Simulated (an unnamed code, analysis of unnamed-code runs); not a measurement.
**Reproducing a measured local vibrational mode: U centre (hydride ion on a halide site) in LiF**

Subject: U centre (hydride ion on a halide site) in LiF. Wanted: its local vibrational mode, in one set-up (PBE, 64-site cell, measured lattice, 420 eV, k: the single point 1/4 1/4 1/4). The model is a cell of 64 host atoms with 1 F taken out and 1 H put in. The frequencies come from force constants among the defect atom and its neighbours, with the masses of the isotopes named. The measured lattice removes the functional's error in the volume.

What was measured. Threefold local mode of H-: 1024 cm⁻¹, by infrared absorption (4.2-77 K) (quoted in “Electronic Absorption and Internal and External Vibrational Data of Atomic and Molecular Ions Doped in Alkali Halide Crystals (NSRDS-NBS 52)”, 1974, S. C. Jain, A. V. R. Warrier, S. K. Agarwal, quoting earlier work (1969)). Threefold local mode of D-: 746 cm⁻¹, by infrared absorption (4.2-77 K) (quoted in “Electronic Absorption and Internal and External Vibrational Data of Atomic and Molecular Ions Doped in Alkali Halide Crystals (NSRDS-NBS 52)”, 1974, S. C. Jain, A. V. R. Warrier, S. K. Agarwal, quoting earlier work (1969)).

Program: the unnamed code. Level of theory: plane-wave PAW DFT, PBE; relaxation of all atoms of a defect supercell. Results are calculated unless marked as measured.

### 1. Set-up

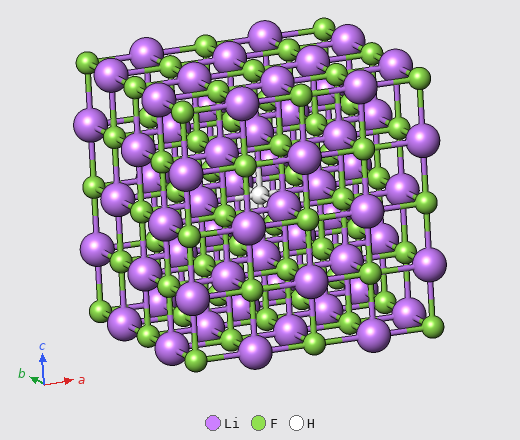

The starting structure, seen from a free direction (lithium purple, fluorine green, hydrogen white). Some periodic images of atoms are drawn too.

The cell holds 64 atoms: 32 Li, 31 F and 1 H. Its edges and angles: a = 8.056 Å, b = 8.056 Å, c = 8.056 Å, α = 90.0°, β = 90.0°, γ = 90.0°. It derives from LiF (space group Fm-3m). Nearest the centre at fractional (0.250, 0.500, 0.500): H31 at 0.00 Å, Li12 at 2.01 Å, Li19 at 2.01 Å, Li25 at 2.01 Å, Li57 at 2.01 Å, Li28 at 2.01 Å, Li27 at 2.01 Å, F14 at 2.85 Å.

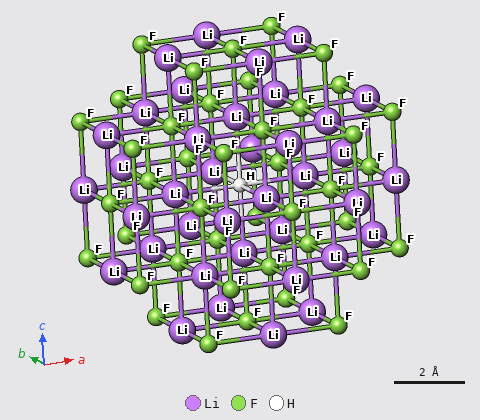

The atoms within 5 Å of the centre.

The host's primitive cell comes from a first run (plane-wave PAW DFT, PBE; relaxation of the host's atoms at the measured cell): vectors of 2.848, 2.848 and 2.848 Å. That is 8.17 Å³ an atom. The supercell is built on it.

### 2. Relaxation, charge 0

Every later number rests on the structure around the defect, so the atoms are relaxed at the host's lattice first.

relax/input.yaml reads:

```yaml
relax:
  f_tol: 0.01
  max_steps: 80
  escape_saddle: false
crystal:
  lattice:
    - [8.056, 0.0, 0.0]
    - [0.0, 8.056, 0.0]
    - [0.0, 0.0, 8.056]
  atoms:
    - { symbol: Li, position: [0.0, 0.0, 0.0] }
    - { symbol: Li, position: [0.0, 0.25, 0.25] }
    - { symbol: Li, position: [0.25, 0.0, 0.25] }
    - { symbol: Li, position: [0.25, 0.25, 0.0] }
    - { symbol: F, position: [0.0, 0.0, 0.25] }
    - { symbol: F, position: [0.0, 0.25, 0.0] }
    - { symbol: F, position: [0.25, 0.0, 0.0] }
    - { symbol: F, position: [0.25, 0.25, 0.25] }
    - { symbol: Li, position: [0.0, 0.0, 0.5] }
    - { symbol: Li, position: [0.0, 0.25, 0.75] }
    - { symbol: Li, position: [0.25, 0.0, 0.75] }
    - { symbol: Li, position: [0.25, 0.25, 0.5] }
    - { symbol: F, position: [0.0, 0.0, 0.75] }
    - { symbol: F, position: [0.0, 0.25, 0.5] }
    - { symbol: F, position: [0.25, 0.0, 0.5] }
    - { symbol: F, position: [0.25, 0.25, 0.75] }
    - { symbol: Li, position: [0.0, 0.5, 0.0] }
    - { symbol: Li, position: [0.0, 0.75, 0.25] }
    - { symbol: Li, position: [0.25, 0.5, 0.25] }
    - { symbol: Li, position: [0.25, 0.75, 0.0] }
    - { symbol: F, position: [0.0, 0.5, 0.25] }
    - { symbol: F, position: [0.0, 0.75, 0.0] }
    - { symbol: F, position: [0.25, 0.5, 0.0] }
    - { symbol: F, position: [0.25, 0.75, 0.25] }
    - { symbol: Li, position: [0.0, 0.5, 0.5] }
    - { symbol: Li, position: [0.0, 0.75, 0.75] }
    - { symbol: Li, position: [0.25, 0.5, 0.75] }
    - { symbol: Li, position: [0.25, 0.75, 0.5] }
    - { symbol: F, position: [0.0, 0.5, 0.75] }
    - { symbol: F, position: [0.0, 0.75, 0.5] }
    - { symbol: H, position: [0.25, 0.5, 0.5] }
    - { symbol: F, position: [0.25, 0.75, 0.75] }
    - { symbol: Li, position: [0.5, 0.0, 0.0] }
    - { symbol: Li, position: [0.5, 0.25, 0.25] }
    - { symbol: Li, position: [0.75, 0.0, 0.25] }
    - { symbol: Li, position: [0.75, 0.25, 0.0] }
    - { symbol: F, position: [0.5, 0.0, 0.25] }
    - { symbol: F, position: [0.5, 0.25, 0.0] }
    - { symbol: F, position: [0.75, 0.0, 0.0] }
    - { symbol: F, position: [0.75, 0.25, 0.25] }
    - { symbol: Li, position: [0.5, 0.0, 0.5] }
    - { symbol: Li, position: [0.5, 0.25, 0.75] }
    - { symbol: Li, position: [0.75, 0.0, 0.75] }
    - { symbol: Li, position: [0.75, 0.25, 0.5] }
    - { symbol: F, position: [0.5, 0.0, 0.75] }
    - { symbol: F, position: [0.5, 0.25, 0.5] }
    - { symbol: F, position: [0.75, 0.0, 0.5] }
    - { symbol: F, position: [0.75, 0.25, 0.75] }
    - { symbol: Li, position: [0.5, 0.5, 0.0] }
    - { symbol: Li, position: [0.5, 0.75, 0.25] }
    - { symbol: Li, position: [0.75, 0.5, 0.25] }
    - { symbol: Li, position: [0.75, 0.75, 0.0] }
    - { symbol: F, position: [0.5, 0.5, 0.25] }
    - { symbol: F, position: [0.5, 0.75, 0.0] }
    - { symbol: F, position: [0.75, 0.5, 0.0] }
    - { symbol: F, position: [0.75, 0.75, 0.25] }
    - { symbol: Li, position: [0.5, 0.5, 0.5] }
    - { symbol: Li, position: [0.5, 0.75, 0.75] }
    - { symbol: Li, position: [0.75, 0.5, 0.75] }
    - { symbol: Li, position: [0.75, 0.75, 0.5] }
    - { symbol: F, position: [0.5, 0.5, 0.75] }
    - { symbol: F, position: [0.5, 0.75, 0.5] }
    - { symbol: F, position: [0.75, 0.5, 0.5] }
    - { symbol: F, position: [0.75, 0.75, 0.75] }
basis:
  ecutwfc: 420
  xc_grid: 2
hamiltonian:
  xc: pbe
kpoints:
  mp_grid: { grid: [1, 1, 1], shift: [0.25, 0.25, 0.25] }
scf:
  occupations: { method: fermi_dirac, width: 0.01 }
  max_iter: 120
output:
  forces: true
checkpoint:
  write: "../relax.run"
  compress: false
  write_wavefunctions: true
  write_every: 100000
```

Command:

```console
$ dft run input.yaml --threads 2 --pin off --max-ram 3768MiB --backend cpu --events-out ev --progress --plain --runs-dir out
```

Numbers of over 12 decimals in the logs are rounded to 6 here.

Output:

```text
[... repeated set-up lines and file paths are left out, and long positions are rounded to six places ...]
Engine: dft, x86_64-unknown-linux-gnu
Pseudopotentials: kind: paw
Pseudopotential: Li, paw, valence charge 3, recommended cutoff 420 eV (normal), Li.paw
Pseudopotential: F, paw, valence charge 7, recommended cutoff 420 eV (normal), F.paw
Pseudopotential: H, paw, valence charge 1, recommended cutoff 420 eV (normal), H.paw
Functional definition: PBE
  parameter kappa = 0.804
  parameter beta = 0.066725
  exchange = pbe_x(kappa = kappa, mu = beta*pi^2/3)
  correlation = pbe_c(beta = beta)
Crystal: 64 atoms, lattice volume = 522.827 Å³
Basis set: ecut = 420 eV, 10251 PW (Γ), exchange–correlation on 108×108×108 points (8 copies of the dense FFT grid, shifted against one another)
Bands: 221, of which v1, the nominal top of the filled ones, is band 157 counted from 1 (156 counted from 0)
Symmetry: 12 space group operations
k-points: 1
Non-local potential: Li, projectors of the file, l = 0: 3, l = 1: 2, l = 2: 1
Non-local potential: F, projectors of the file, l = 0: 2, l = 1: 2, l = 2: 1
Non-local potential: H, projectors of the file, l = 0: 2, l = 1: 1
PAW form: soft (Blöchl's): semilocal exchange-correlation on the pseudo side does not see the compensation charge
PAW one-centre angular grid: Li, 110 points (default); XC on 64 Gauss nodes
PAW one-centre angular grid: F, 110 points (default); XC on 64 Gauss nodes
PAW one-centre angular grid: H, 110 points (default); XC on 64 Gauss nodes
Initial density: superposition of atomic densities (neutral atoms: chi_scale 0, normalization atom), corrected by the library's trained network
Initial wavefunctions: pseudopotential atomic-orbital guess
Functional: x = pbe(κ = 0.804, μ = 0.219515), c = pbe(β = 0.066725)
SCF iter   1: F=—  HF=-31722.471083 eV  |F-HF|=—  |Δ(HF+E_count)|=         —  Δρ=8.03e-4  dr2=2.31e-3  ethr=1.77e-3  ⟨swp⟩=6.0  Hψ=959  notcnv=0  defer=21
preconditioner: auto → Resta (q_TF=auto, 2.506 Å⁻¹)  ε∞=2.7  [insulator: Δε(μ)=7.490 eV  Ē_g=19.951 eV  σ=0.010 eV  W_gap=1.00  n_scr=146 (ndim 8)  ℏωp=25.7 eV  f_vac=0.000  D(μ)=0.00/eV (n_scr^D=0)  ε∞_Penn≈2.7]
SCF iter   2: F=—  HF=-31722.471379 eV  |F-HF|=—  |Δ(HF+E_count)|=   2.96e-4  Δρ=3.81e-4  dr2=4.46e-4  ethr=7.36e-7  ⟨swp⟩=2.0  Hψ=347  notcnv=0  defer=56
SCF iter   3: F=—  HF=-31722.472433 eV  |F-HF|=—  |Δ(HF+E_count)|=   1.05e-3  Δρ=1.41e-4  dr2=1.03e-4  ethr=1.42e-7  ⟨swp⟩=2.0  Hψ=267  notcnv=0  defer=56
SCF iter   4: F=—  HF=-31722.472639 eV  |F-HF|=—  |Δ(HF+E_count)|=   2.06e-4  Δρ=3.21e-5  dr2=4.57e-6  ethr=3.27e-8  ⟨swp⟩=2.0  Hψ=259  notcnv=0  defer=56
iter 5 did not close the SCF: its close was put off for the readings that it lacked (scf_convergence_deferred on its scf_iter line)
SCF iter   5: F=-31722.472639 eV  HF=-31722.472640 eV  |F-HF|=1.11e-6  |Δ(HF+E_count)|=   7.42e-7  Δρ=2.23e-5  dr2=1.60e-6  ethr=1.45e-9  ⟨swp⟩=2.0  Hψ=292  notcnv=0  defer=56
SCF iter   6: F=-31722.472640 eV  HF=-31722.472640 eV  |F-HF|=3.00e-8  |Δ(HF+E_count)|=   3.10e-7  Δρ=3.68e-6  dr2=4.39e-8  ethr=5.09e-10  ⟨swp⟩=2.0  Hψ=512  notcnv=0
SCF 1 converged in 6 iterations: F = -31722.472640 eV  dr2 = 4.39e-8
  greatest PAW one-centre occupation: 1.000 electrons in one spin orbital (limit 2), on the Li atom at site 32 (counted from 0), in its partial waves of l = 0
relax step   1: F+E_penalty+E_count = -31722.47263986 eV  Δ(F+E_penalty+E_count) = +0.000e0 eV  max|allowed force component| = 1.423e-2 eV/Å  Δτ_max = 0.0000 Å  (6 SCF iters, dr2 threshold 2.50e-6 eV, accepted)
Initial density: handed on by an earlier stage of this run
Initial wavefunctions: those handed on with the density
iter 1 solved again at ethr=6.48e-9 eV; its pass at ethr=3.10e-3 eV (dr2=2.04e-5 eV) is discarded
SCF iter   1: F=—  HF=-31722.473335 eV  |F-HF|=—  |Δ(HF+E_count)|=         —  Δρ=1.10e-4  dr2=2.01e-5  ethr=6.48e-9  ⟨swp⟩=2.0  Hψ=618  notcnv=0  defer=56
SCF iter   2: F=—  HF=-31722.472864 eV  |F-HF|=—  |Δ(HF+E_count)|=   4.71e-4  Δρ=5.77e-5  dr2=6.38e-6  ethr=6.40e-9  ⟨swp⟩=2.0  Hψ=322  notcnv=0  defer=56
SCF iter   3: F=—  HF=-31722.472866 eV  |F-HF|=—  |Δ(HF+E_count)|=   1.78e-6  Δρ=2.41e-5  dr2=1.79e-6  ethr=2.03e-9  ⟨swp⟩=2.0  Hψ=259  notcnv=0  defer=56
SCF iter   4: F=-31722.472866 eV  HF=-31722.472866 eV  |F-HF|=9.32e-9  |Δ(HF+E_count)|=   4.95e-7  Δρ=3.92e-6  dr2=4.90e-8  ethr=3.18e-11  ⟨swp⟩=2.0  Hψ=659  notcnv=0
SCF 2 converged in 4 iterations: F = -31722.472866 eV  dr2 = 4.90e-8
relax step   2: F+E_penalty+E_count = -31722.47286568 eV  Δ(F+E_penalty+E_count) = -2.258e-4 eV  max|allowed force component| = 6.109e-3 eV/Å  Δτ_max = 0.0010 Å  (4 SCF iters, accepted)
NSCF: frozen V_eff on 1 k-points
the band table was solved once a step of the walk had ended and its energy, with any forces and stress, was formed, with the checks that follow a solve (995 applications of the Hamiltonian). They found nothing against the state; [...]
SCF converged after 4 iterations
Free energy (F): -31722.472866 eV
Harris-Foulkes:  -31722.472866 eV  (|F-HF|=9.32e-9)
Internal energy: -31722.472866 eV  (E = F + TS)
E sigma→0 (E₀):  -31722.472866 eV
Fermi energy:    6.700272 eV
--- Per-component energies (eV) ---
  E_band       = -3762.416348
  E_kinetic    = 7185.005855
  E_local      = -20378.169271  (includes V_loc(G=0)·N_el)
  E_nonlocal   = 1220.111635
  E_hartree    = 7176.566722
  E_xc         = -2867.107679
  E_vxc        = -3677.968472  (∫ρ·V_xc dr)
  E_paw        = -6897.656688  (= ΣΔE_a)
  E_vpaw       = -2464.596051  (= ΣTr[D̂ρ^β])
  E_aug_tail   = 0.067606  (compensation charges beyond the density's cutoff)
  E_ewald      = -17161.291047
  E_smearing   = -0.000000  (= −TS)
  E_closure    = 0.000000  (closes the sum)
  Σ components = -31722.472866   (vs F -31722.472866, Δ=0.00e0)
--- Forces (eV/Å), atoms counted from 1 ---
  atom   1  Li    -0.00051989     0.00003029     0.00003029
  atom   2  Li     0.00506259     0.00506259     0.00506259
  [... 9 atoms left out ...]
  atom  12  Li    -0.00058742    -0.00544227    -0.00058742
  [... 1 atom left out ...]
  atom  14  F      0.00610932     0.00610932    -0.00023326
  [... 4 atoms left out ...]
  atom  19  Li    -0.00058742    -0.00058742    -0.00544227
  [... 4 atoms left out ...]
  atom  24  F      0.00000000    -0.00606132     0.00606132
  atom  25  Li    -0.00544227    -0.00058742    -0.00058742
  [... 1 atom left out ...]
  atom  27  Li     0.00058742     0.00058742     0.00544227
  atom  28  Li     0.00058742     0.00544227     0.00058742
  [... 1 atom left out ...]
  atom  30  F      0.00606132    -0.00606132     0.00000000
  atom  31  H     -0.00000000     0.00000000    -0.00000000
  [... 25 atoms left out ...]
  atom  57  Li     0.00544227     0.00058742     0.00058742
  [... 7 atoms left out ...]
  max |Σ_I F_I| component: 6.61e-18 eV/Å
--- Band table (eV) ---
  k-point 0: bands = ["-40.0052", "-39.9880", "-39.9880", "-39.9832", [... 213 left out ...] "18.7917", "18.7917", "18.8508", "18.9341"]
--- Relaxed structure (2 steps of the walk, 2 accepted, 0 SCFs on fresh bases) ---
  F+E_penalty+E_count = -31722.47286568 eV   max|allowed force component| = 6.109e-3 eV/Å
  atoms:
    - { symbol: Li, position: [-2.5757567935866324e-6, -2.2900697795502753e-7, -2.2900697795502745e-7] }
    - { symbol: Li, position: [3.768442124487362e-5, 0.250038, 0.250038] }
    [... 9 atoms left out ...]
    - { symbol: Li, position: [0.249992, 0.249881, 0.499992] }
    [... 1 atom left out ...]
    - { symbol: F, position: [7.042415989983251e-5, 0.250070, 0.499995] }
    [... 4 atoms left out ...]
    - { symbol: Li, position: [0.249992, 0.499992, 0.249881] }
    [... 4 atoms left out ...]
    - { symbol: F, position: [0.250000, 0.749925, 0.250075] }
    - { symbol: Li, position: [-0.000119, 0.499992, 0.499992] }
    [... 1 atom left out ...]
    - { symbol: Li, position: [0.250008, 0.500008, 0.750119] }
    - { symbol: Li, position: [0.250008, 0.750119, 0.500008] }
    [... 1 atom left out ...]
    - { symbol: F, position: [7.502478331399209e-5, 0.749925, 0.500000] }
    - { symbol: H, position: [0.250000, 0.500000, 0.500000] }
    [... 25 atoms left out ...]
    - { symbol: Li, position: [0.500119, 0.500008, 0.500008] }
    [... 7 atoms left out ...]
```

Elapsed: 5.7 s, on 2 threads of Intel Xeon 6975P-C (Granite Rapids), shared host; peak memory 1 GiB.

No atom moved by 0.005 Å in the relaxation.

Neighbours of H31 at the end:

| atom | distance (Å) |
| --- | --- |
| Li25 | 2.015 |
| Li57 | 2.015 |
| Li12 | 2.015 |
| Li28 | 2.015 |
| Li27 | 2.015 |
| Li19 | 2.015 |
| F46 | 2.847 |
| F53 | 2.847 |
| F30 | 2.847 |
| F24 | 2.847 |
| F16 | 2.847 |
| F29 | 2.847 |
| F21 | 2.847 |
| F8 | 2.847 |
| F14 | 2.847 |
| F61 | 2.847 |

Read from the output:

- free energy: -31722.4729 eV

### 3. Local vibrational modes

A local mode lives on the defect and the atoms next to it, so only the sites listed in the input are displaced, which costs far fewer SCF runs than the whole cell would.

This step: plane-wave PAW DFT, PBE; finite-displacement force constants among the atoms nearest to a defect, the others at rest.

modes/input.yaml reads:

```yaml
crystal:
  lattice:
    - [8.056, 0.0, 0.0]
    - [0.0, 8.056, 0.0]
    - [0.0, 0.0, 8.056]
  atoms:
    - { symbol: Li, position: [-2.576e-06, -2.29e-07, -2.29e-07] }
    - { symbol: Li, position: [3.7684e-05, 0.250037684, 0.250037684] }
[... 9 atom lines left out ...]
    - { symbol: Li, position: [0.24999175, 0.249880553, 0.49999175] }
[... 3 atom lines left out ...]
    - { symbol: F, position: [0.25, 0.250075025, 0.749924975] }
[... 2 atom lines left out ...]
    - { symbol: Li, position: [0.24999175, 0.49999175, 0.249880553] }
[... 4 atom lines left out ...]
    - { symbol: F, position: [0.25, 0.749924975, 0.250075025] }
    - { symbol: Li, position: [-0.000119447, 0.49999175, 0.49999175] }
[... 1 atom line left out ...]
    - { symbol: Li, position: [0.25000825, 0.50000825, 0.750119447] }
    - { symbol: Li, position: [0.25000825, 0.750119447, 0.50000825] }
[... 1 atom line left out ...]
    - { symbol: F, position: [7.5025e-05, 0.749924975, 0.5] }
    - { symbol: H, position: [0.25, 0.5, 0.5] }
[... 14 atom lines left out ...]
    - { symbol: F, position: [0.499924975, 0.250075025, 0.5] }
[... 6 atom lines left out ...]
    - { symbol: F, position: [0.499924975, 0.5, 0.250075025] }
[... 3 atom lines left out ...]
    - { symbol: Li, position: [0.500119447, 0.50000825, 0.50000825] }
[... 6 atom lines left out ...]
    - { symbol: F, position: [0.750000661, 0.749996542, 0.749996542] }
basis:
  ecutwfc: 420
  xc_grid: 2
hamiltonian:
  xc: pbe
kpoints:
  mp_grid: { grid: [1, 1, 1], shift: [0.25, 0.25, 0.25] }
scf:
  occupations: { method: fermi_dirac, width: 0.01 }
  max_iter: 120
output: {}
checkpoint:
  read: "../relax.run"
phonons:
  supercell: [1, 1, 1]
  displaced_sites: [11, 18, 24, 26, 27, 30, 56]
```

Output:

```text
[...]
Warning: at least one further symmetry operation maps every atom of the structure, as the run holds it, onto an atom to within 2.33e-5 (fractional), and is not used: no operation is sought that the atoms, as the run holds them, miss by more than 2.00e-5, [...]
[...]
Crystal: 64 atoms, lattice volume = 522.827 Å³
Basis set: ecut = 420 eV, 10251 PW (Γ), exchange–correlation on 108×108×108 points (8 copies of the dense FFT grid, shifted against one another)
Bands: 221, of which v1, the nominal top of the filled ones, is band 157 counted from 1 (156 counted from 0)
[... 1 set-up line as in the run before ...]
k-points: 1
[...]
SCF iter   5: F=-31722.472866 eV  HF=-31722.472866 eV  |F-HF|=1.82e-11  |Δ(HF+E_count)|=  6.55e-11  Δρ=4.02e-8  dr2=5.30e-12  ethr=1.00e-12  ⟨swp⟩=3.0  Hψ=539  notcnv=0
SCF 1 converged in 5 iterations: F = -31722.472866 eV  dr2 = 5.30e-12
[...]
Symmetry: 2 space group operations
[...]
force constants formed among 7 of 64 sites (Li 11, Li 18, Li 24, Li 26, Li 27, H 30, Li 56); the other 57 at rest. The modes move the named sites alone.
  the frequencies, the zero-point energy and the sums are of the block with the acoustic sum rule laid on its rows. Row sums over every site: 1.2e-2 eV/Å² at the most
  transpose residual: 3.1e-5 eV/Å²
  largest component of a force at the reference: 5.4e-3 eV/Å on a named site, 6.1e-3 eV/Å on a site at rest
  frequencies among the named sites at Γ of the cell (cm⁻¹): 312.43 312.43 312.56 313.46 313.46 313.53 350.36 350.36 362.15 362.15 362.21 398.44 398.48 398.48 434.01 434.07 434.07 489.89 964.52 964.52 966.93
  unstable modes among the named sites: 0
  frequencies as built, with no sum rule (cm⁻¹): 313.16 313.16 313.28 313.86 313.86 313.92 350.66 350.66 362.78 362.78 362.84 398.96 399.00 399.00 434.54 434.60 434.60 490.10 964.45 964.45 966.87
  zero-point energy: 0.591933 eV/cell   skipped modes (ω ≤ 0): 0
  not written: the harmonic force-constant file, the file of eigenvectors (these modes' are written with the force constants), the density of states and the dispersion, which are of every site
[key lines of the parts left out:]
SCF converged after 5 iterations
Free energy (F): -31722.472866 eV
Fermi energy:    6.700285 eV
```

It took 23 s on 2 threads; peak memory 1 GiB.

The column dr2 measures how far the density is from self-consistency, as an energy; F and HF (Harris–Foulkes) agree once it is small.

Read from the output:

* free energy: -31722.4729 eV

The modes with the largest weight on the probed atoms (the light atom of a pair), for the masses of each isotope. Modes of the displaced atoms (local only where they lie over the host's phonons):

| isotopes | mode (cm⁻¹) | share of the defect atoms |
| --- | --- | --- |
| H | 967 | 0.986 |
| H | 964.6 | 0.986 |
| H | 964.6 | 0.986 |
| D | 689.9 | 0.959 |
| D | 688.2 | 0.958 |
| D | 688.2 | 0.958 |

### 4. Outcome

| Property | Result |
| --- | --- |
| distance from the defect atom to its nearest neighbour | 2.015 Å |
| threefold local mode of H- | 965 cm⁻¹ |
| threefold local mode of D- | 689 cm⁻¹ |
| time of the whole chain | 29 s on 2 threads |

Threefold local mode of H-: computed 965 cm⁻¹, measured 1024 cm⁻¹; 59 cm⁻¹ (6 %) below the measurement. Threefold local mode of D-: computed 689 cm⁻¹, measured 746 cm⁻¹; 57 cm⁻¹ (8 %) below the measurement. The ion's well is wide, so the mode is sensitive to the lattice constant, one possible source of the difference. Only the named neighbours move, so modes near the host's band are approximate. Limits: the one k-point off the zone centre lowers the symmetry, so the threefold mode splits and its value here is the mean of the parts; the periodic copies of the defect are only 8.1 Å apart.

[Logs are printed without paths, hosts, clocks, repeated set-up lines and the standing remarks that a program may print on its own settings, such as how far it seeks lower states.]

[Hosts, paths, dates, database ids (printed as entryN), source tags and the programs' standing remarks are cut or masked in the printed files.]

[For some hosts the program warned that the k-mesh of the response run may be too coarse for force constants and the static dielectric constant; such warnings are not shown here.]
